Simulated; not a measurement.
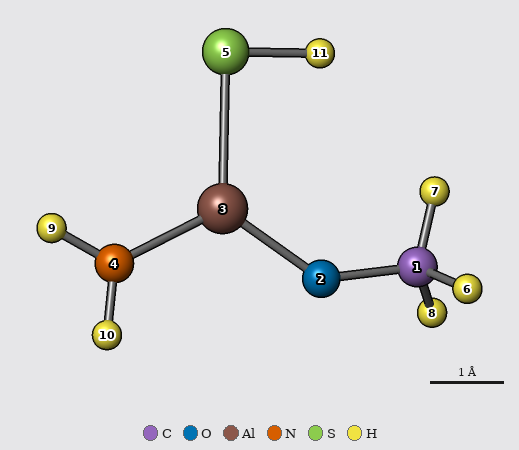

*The input geometry (ball-and-stick view, seen at a tilt; atoms are numbered from 1 in the order of the input). Sticks mark near contacts.*

Bond lengths as drawn: Al–N 1.76 Å, Al–O 1.68 Å, Al–S 2.19 Å, C–H 1.10 Å, C–O 1.39 Å, H–N 1.01 Å and H–S 1.34 Å.

**Molecular dynamics, with input and output: CH₆AlNOS (part 1 of 2)**

CH₆AlNOS, computed with UKS BLYP-d3bjatm/def2-SVP.

The geometry comes from this level: PBE0-D4/def2-TZVP. Figures and captions count atoms from 1; the log counts them from 0 in places.

### Input file
```yaml
crystal:
  periodic: [false, false, false]
  atoms:
    - {symbol: C, position_ang: [-1.067593, -1.327817, 1.015403]}
    - {symbol: O, position_ang: [-0.355755, -0.147763, 0.815795]}
    - {symbol: Al, position_ang: [0.486577, 0.602401, -0.429612]}
    - {symbol: N, position_ang: [1.225945, 2.166340, -0.128745]}
    - {symbol: S, position_ang: [0.681158, -0.317711, -2.403075]}
    - {symbol: H, position_ang: [-0.595785, -1.928586, 1.800307]}
    - {symbol: H, position_ang: [-1.126151, -1.947357, 0.110370]}
    - {symbol: H, position_ang: [-2.091881, -1.103595, 1.331534]}
    - {symbol: H, position_ang: [1.751234, 2.694377, -0.804648]}
    - {symbol: H, position_ang: [1.179714, 2.655697, 0.749280]}
    - {symbol: H, position_ang: [-0.022165, -1.402884, -2.036009]}
basis:
  gaussian: {orbitals: def2-SVP}
magnetization: {spin_polarized: true, initial_magnetization: 0}
hamiltonian: {xc: {name: BLYP}, dispersion: d3bjatm}
md: {timestep: 2 fs, n_steps: 20, ensemble: nve, temperature: 700, initial_velocities: maxwell_boltzmann, seed: 922}
```

Run as:
```bash
dft run in.yaml --threads 4 --pin off --events-out ev --progress --plain --max-ram 10444MiB
```

### What the program printed
```
Functional definition: BLYP
  name "BLYP"
  cite "Becke, Phys. Rev. A 38, 3098 (1988) doi:10.1103/PhysRevA.38.3098"
  cite "Lee, Yang & Parr, Phys. Rev. B 37, 785 (1988) doi:10.1103/PhysRevB.37.785"
  parameter beta = 0.0042
  parameter a = 0.04918
  parameter b = 0.132
  parameter c = 0.2533
  parameter d = 0.349
  exchange = b88_x(beta = beta)
  correlation = lyp_c(a = a, b = b, c = c, d = d)
1219 factors; their error is unknown
mean field evaluation 1: about -22079.6019 eV, gradient 6.4e1 eV
mean field evaluation 2: about -21962.0290 eV, gradient 1.5e2 eV
mean field evaluation 4: about -22095.8127 eV, gradient 1.3e1 eV
mean field evaluation 8: about -22096.7294 eV, gradient 1.6e-1 eV
mean field evaluation 16: about -22096.6659 eV, gradient 5.9e-4 eV
mean field -22096.66585609 eV, -812.0374925532 hartree, gradient 1.4e-5 eV, S^2 0.000000; 0 other end points of the search recorded, 0 dependent functions left out
the calculation of the forces begins
reference -22096.66620095 eV, -812.0375052267 hartree; 28, 28 occupied and 80, 80 virtual orbitals, 1219 factors
md step     0: t =     0.00 fs  T =   700.0 K  F+E_penalty+E_count = -22097.13802864 eV  E_kin = 0.814338 eV  conserved = -22096.32369065 eV  (32 SCF iters)
these checks for a lower state are left out or cut short: starts, cluster_reference, orbital_swaps, neighbouring_geometries, increment
1219 factors; their error is unknown
mean field -22096.50487580 eV, -812.0315766367 hartree, gradient 8.6e-6 eV, S^2 0.000000; 0 other end points of the search recorded, 0 dependent functions left out
[... from here on the field's lines of each further geometry are left out, up to the last ...]
md step     1: t =     2.00 fs  T =   604.8 K  F+E_penalty+E_count = -22096.97523834 eV  E_kin = 0.703601 eV  conserved = -22096.27163727 eV  (31 SCF iters, 5 dispersion substeps)
md step     2: t =     4.00 fs  T =   579.9 K  F+E_penalty+E_count = -22096.98369500 eV  E_kin = 0.674641 eV  conserved = -22096.30905392 eV  (31 SCF iters, 5 dispersion substeps)
md step     3: t =     6.00 fs  T =   480.0 K  F+E_penalty+E_count = -22096.83899469 eV  E_kin = 0.558360 eV  conserved = -22096.28063423 eV  (32 SCF iters, 5 dispersion substeps)
md step     4: t =     8.00 fs  T =   474.3 K  F+E_penalty+E_count = -22096.84469433 eV  E_kin = 0.551748 eV  conserved = -22096.29294665 eV  (31 SCF iters, 5 dispersion substeps)
md step     5: t =    10.00 fs  T =   507.9 K  F+E_penalty+E_count = -22096.87873308 eV  E_kin = 0.590829 eV  conserved = -22096.28790448 eV  (30 SCF iters, 5 dispersion substeps)
md step     6: t =    12.00 fs  T =   511.9 K  F+E_penalty+E_count = -22096.90131988 eV  E_kin = 0.595469 eV  conserved = -22096.30585132 eV  (30 SCF iters, 5 dispersion substeps)
md step     7: t =    14.00 fs  T =   459.4 K  F+E_penalty+E_count = -22096.82553120 eV  E_kin = 0.534464 eV  conserved = -22096.29106690 eV  (30 SCF iters, 5 dispersion substeps)
md step     8: t =    16.00 fs  T =   466.7 K  F+E_penalty+E_count = -22096.84184354 eV  E_kin = 0.542974 eV  conserved = -22096.29886983 eV  (30 SCF iters, 5 dispersion substeps)
md step     9: t =    18.00 fs  T =   436.3 K  F+E_penalty+E_count = -22096.80352545 eV  E_kin = 0.507528 eV  conserved = -22096.29599735 eV  (30 SCF iters, 5 dispersion substeps)
md step    10: t =    20.00 fs  T =   441.7 K  F+E_penalty+E_count = -22096.81088248 eV  E_kin = 0.513801 eV  conserved = -22096.29708139 eV  (31 SCF iters, 5 dispersion substeps)
md step    11: t =    22.00 fs  T =   440.0 K  F+E_penalty+E_count = -22096.82029161 eV  E_kin = 0.511870 eV  conserved = -22096.30842150 eV  (32 SCF iters, 5 dispersion substeps)
md step    12: t =    24.00 fs  T =   358.9 K  F+E_penalty+E_count = -22096.70000785 eV  E_kin = 0.417501 eV  conserved = -22096.28250637 eV  (30 SCF iters, 5 dispersion substeps)
md step    13: t =    26.00 fs  T =   322.2 K  F+E_penalty+E_count = -22096.68821530 eV  E_kin = 0.374824 eV  conserved = -22096.31339145 eV  (31 SCF iters, 5 dispersion substeps)
md step    14: t =    28.00 fs  T =   222.7 K  F+E_penalty+E_count = -22096.52757450 eV  E_kin = 0.259030 eV  conserved = -22096.26854442 eV  (32 SCF iters, 5 dispersion substeps)
md step    15: t =    30.00 fs  T =   256.5 K  F+E_penalty+E_count = -22096.59874798 eV  E_kin = 0.298425 eV  conserved = -22096.30032333 eV  (30 SCF iters, 5 dispersion substeps)
md step    16: t =    32.00 fs  T =   257.7 K  F+E_penalty+E_count = -22096.59259891 eV  E_kin = 0.299806 eV  conserved = -22096.29279321 eV  (32 SCF iters, 5 dispersion substeps)
md step    17: t =    34.00 fs  T =   274.9 K  F+E_penalty+E_count = -22096.60469126 eV  E_kin = 0.319778 eV  conserved = -22096.28491280 eV  (31 SCF iters, 5 dispersion substeps)
md step    18: t =    36.00 fs  T =   317.9 K  F+E_penalty+E_count = -22096.66640659 eV  E_kin = 0.369818 eV  conserved = -22096.29658834 eV  (32 SCF iters, 5 dispersion substeps)
md step    19: t =    38.00 fs  T =   335.8 K  F+E_penalty+E_count = -22096.69500485 eV  E_kin = 0.390595 eV  conserved = -22096.30441031 eV  (31 SCF iters, 5 dispersion substeps)
the calculation of the forces begins
reference -22096.24190358 eV, -812.0219125859 hartree; 28, 28 occupied and 80, 80 virtual orbitals, 1219 factors
1219 factors; their error is unknown
mean field evaluation 160: about -22096.3068 eV, gradient 1.2e-1 eV
mean field -22096.24154722 eV, -812.0218994899 hartree, gradient 2.2e-5 eV, S^2 0.000000; 1 other end points of the search recorded, 0 dependent functions left out
the calculation of the forces begins
reference -22096.24190358 eV, -812.0219125859 hartree; 28, 28 occupied and 80, 80 virtual orbitals, 1219 factors
md step    20: t =    40.00 fs  T =   335.7 K  F+E_penalty+E_count = -22096.67212974 eV  E_kin = 0.390541 eV  conserved = -22096.28158840 eV  (32 SCF iters, 5 dispersion substeps)
```

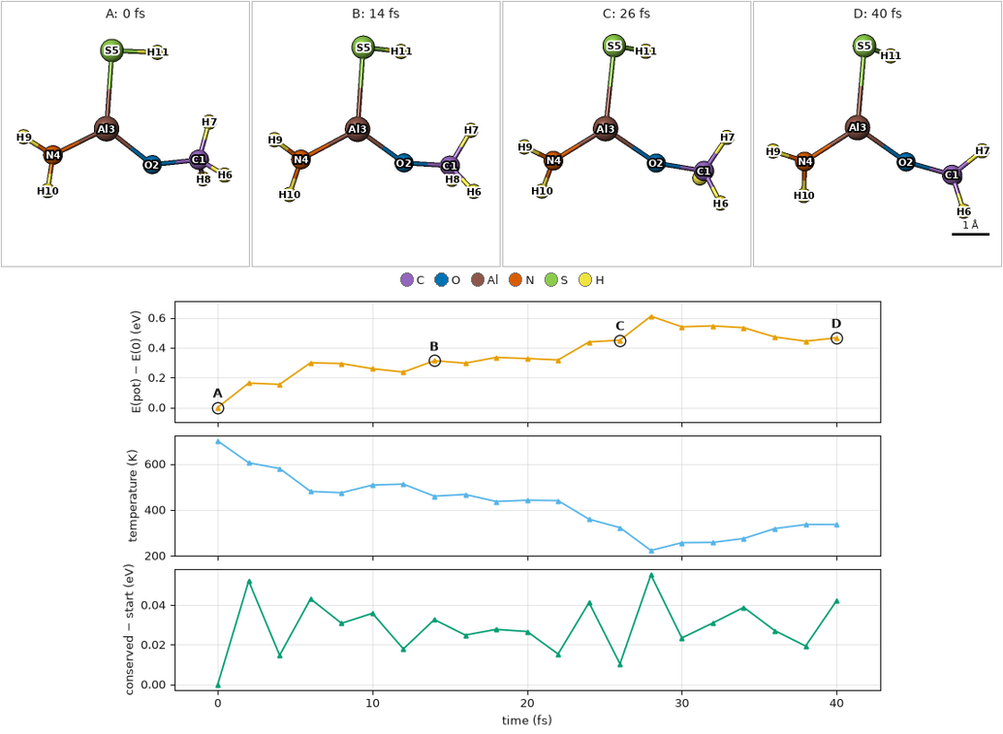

*Frames of the molecular dynamics (ball-and-stick, seen at a tilt) above the curves, on which the letters mark them.*

The trajectory kept here has 21 frames over 40 fs. The temperature starts at 700 K, ranges from 223 to 700 K and averages 324 K over the second half. The potential energy ends 0.466 eV above its first value. The conserved quantity stays within 0.055 eV. After an unweighted best fit of the last frame on the first, the root-mean-square displacement is 0.53 Å, and H7 has moved furthest (0.90 Å).

```
Total energy: -22096.67248609 eV, -812.0377362014 hartree
Atom 0 at    -1.169489    -1.261962     1.328686 Å, force    -1.401700     0.731573    -0.357857 eV/Å
Atom 1 at    -0.340592    -0.267092     0.717048 Å, force    -0.546918    -0.460209     0.147871 eV/Å
Atom 2 at     0.591546     0.594281    -0.467664 Å, force    -0.521936    -0.546205    -0.033403 eV/Å
Atom 3 at     1.157894     2.224273     0.046937 Å, force    -1.121577    -0.179166     0.837416 eV/Å
Atom 4 at     0.705842    -0.335037    -2.564712 Å, force     1.247110     0.896265     0.587535 eV/Å
Atom 5 at    -1.083715    -1.260353     2.436548 Å, force     0.270523     0.275261     0.042010 eV/Å
Atom 6 at    -0.970671    -2.306370     1.027192 Å, force     0.417617    -0.105362    -0.407541 eV/Å
Atom 7 at    -2.345997    -1.148929     1.152396 Å, force     1.864764     0.270487    -0.067219 eV/Å
Atom 8 at     1.799765     2.887687    -0.399430 Å, force    -0.306976    -0.012275     0.163543 eV/Å
Atom 9 at     0.531094     2.643147     0.804383 Å, force     1.282824    -0.315053    -1.082034 eV/Å
Atom 10 at    -0.511253    -0.774872    -2.317654 Å, force    -1.183731    -0.555314     0.169678 eV/Å
Dipole moment:    -0.126566     0.171258     0.264588 e Å
```

### Trajectory as extended XYZ (Å, eV, eV/Å), 21 frames, from step=0 to step=20
```
11
Properties=species:S:1:pos:R:3:forces:R:3 step=0 time_fs=0.0 energy=-22097.13803 temperature=700.0
C    -1.0676   -1.3278    1.0154    0.0818   0.1660   0.0179
O    -0.3558   -0.1478    0.8158   -0.1103   0.1153   0.4982
Al    0.4866    0.6024   -0.4296    0.2302   0.1491  -0.4241
N     1.2259    2.1663   -0.1287   -0.1378  -0.2919  -0.0574
S     0.6812   -0.3177   -2.4031    0.2932   0.2524  -0.4639
H    -0.5958   -1.9286    1.8003    0.1917  -0.3947   0.4314
H    -1.1262   -1.9474    0.1104   -0.0680  -0.3851  -0.4572
H    -2.0919   -1.1036    1.3315   -0.5848   0.0333   0.1881
H     1.7512    2.6944   -0.8046    0.3887   0.4070  -0.4746
H     1.1797    2.6557    0.7493   -0.0188   0.3758   0.6265
H    -0.0222   -1.4029   -2.0360   -0.2659  -0.4270   0.1152
11
Properties=species:S:1:pos:R:3:forces:R:3 step=1 time_fs=2.0 energy=-22096.97524 temperature=604.8
C    -1.0811   -1.3216    1.0342    2.5147  -0.9023  -0.7873
O    -0.3507   -0.1550    0.8001   -0.4203   0.0117   0.8301
Al    0.4867    0.5927   -0.4207    0.8355   0.9865  -0.9503
N     1.2256    2.1851   -0.1105    0.1802  -1.0342  -1.6677
S     0.6817   -0.3227   -2.4175    0.7277   0.9570  -0.4054
H    -0.5626   -1.8769    1.8576   -0.4564  -0.1767  -0.1196
H    -1.0910   -1.9791    0.1116   -0.2052   0.0711   0.5052
H    -2.0600   -1.0626    1.3050   -2.2384   0.2408   0.6770
H     1.7865    2.7178   -0.7761    0.0364  -0.0782  -0.2151
H     1.1458    2.7179    0.7091   -0.2626   0.9591   1.8333
H    -0.0609   -1.3519   -2.0644   -0.7116  -1.0348   0.3000
11
Properties=species:S:1:pos:R:3:forces:R:3 step=2 time_fs=4.0 energy=-22096.98369 temperature=579.9
C    -1.0865   -1.3182    1.0505    1.2479  -0.5678  -0.2902
O    -0.3467   -0.1623    0.7864   -0.7472  -0.2518   1.1645
Al    0.4881    0.5844   -0.4131    1.3116   1.6479  -1.4257
N     1.2258    2.2011   -0.0968    0.1918   0.6221   0.1609
S     0.6832   -0.3265   -2.4325    0.3074   0.4415   0.0118
H    -0.5469   -1.8320    1.9103   -0.8788  -0.0740  -0.4499
H    -1.0636   -2.0081    0.1322   -0.3527   0.2821   0.8927
H    -2.1137   -1.0123    1.3043   -0.3669  -0.4127   0.1861
H     1.8231    2.7383   -0.7558   -0.3839  -0.4971   0.2057
H     1.1018    2.8169    0.7392   -0.0361  -0.7620  -0.5475
H    -0.1268   -1.3406   -2.0813   -0.2929  -0.4282   0.0916
11
Properties=species:S:1:pos:R:3:forces:R:3 step=3 time_fs=6.0 energy=-22096.83899 temperature=480.0
C    -1.0880   -1.3167    1.0658   -0.4351   0.3693   0.2972
O    -0.3445   -0.1702    0.7754   -0.9605  -0.4650   1.3794
Al    0.4913    0.5784   -0.4076    1.6273   2.1342  -1.7401
N     1.2265    2.2188   -0.0826   -0.2446   0.8469   0.9876
S     0.6850   -0.3298   -2.4474   -0.4194  -0.3418   0.4772
H    -0.5648   -1.7899    1.9457   -0.8035  -0.2084  -0.2361
H    -1.0498   -2.0263    0.1869   -0.4039   0.0531   0.5147
H    -2.1816   -0.9779    1.3108    1.3229  -0.9375  -0.2025
H     1.8451    2.7397   -0.7276   -0.2839  -0.3886   0.0794
H     1.0564    2.8866    0.7483    0.1587  -1.5047  -1.3601
H    -0.2040   -1.3456   -2.0946    0.4420   0.4425  -0.1968
11
Properties=species:S:1:pos:R:3:forces:R:3 step=4 time_fs=8.0 energy=-22096.84469 temperature=474.3
C    -1.0908   -1.3140    1.0821   -1.1398   1.0659   0.5598
O    -0.3445   -0.1791    0.7679   -0.9520  -0.4821   1.3746
Al    0.4968    0.5756   -0.4045    1.7427   2.3943  -1.8181
N     1.2266    2.2388   -0.0658   -0.6325  -0.7692   0.2344
S     0.6863   -0.3334   -2.4618   -0.7767  -0.6098   0.7363
H    -0.6135   -1.7558    1.9721   -0.3628  -0.4344   0.3579
H    -1.0514   -2.0425    0.2614   -0.3223  -0.4689  -0.2810
H    -2.1988   -0.9794    1.3095    1.4859  -0.8667  -0.2482
H     1.8561    2.7263   -0.6964    0.1933   0.0087  -0.3994
H     1.0171    2.8988    0.7053   -0.0466  -0.6281  -0.2145
H    -0.2642   -1.3337   -2.1155    0.8109   0.7903  -0.3019
11
Properties=species:S:1:pos:R:3:forces:R:3 step=5 time_fs=10.0 energy=-22096.87873 temperature=507.9
C    -1.0973   -1.3079    1.1002   -0.3708   0.4921   0.3353
O    -0.3469   -0.1893    0.7636   -0.7476  -0.3184   1.1626
Al    0.5049    0.5761   -0.4041    1.6235   2.3624  -1.6577
N     1.2249    2.2566   -0.0483   -0.0595  -2.9461  -1.9284
S     0.6867   -0.3379   -2.4752   -0.5944  -0.3051   0.7777
H    -0.6761   -1.7383    2.0122    0.0128  -0.4247   0.5937
H    -1.0654   -2.0766    0.3251   -0.1427  -0.5367  -0.5257
H    -2.1590   -1.0140    1.2987    0.1245  -0.2236  -0.0405
H     1.8746    2.7132   -0.6805    0.2008   0.0806  -0.3420
H     0.9760    2.8869    0.6541   -0.6878   1.2629   1.8310
H    -0.2934   -1.2916   -2.1480    0.6413   0.5567  -0.2060
```

Timing: the run behind this (11 atoms in its input) took 36 s of wall time on 4 threads of Arm Neoverse V1. The host was shared, and the program was a development build.
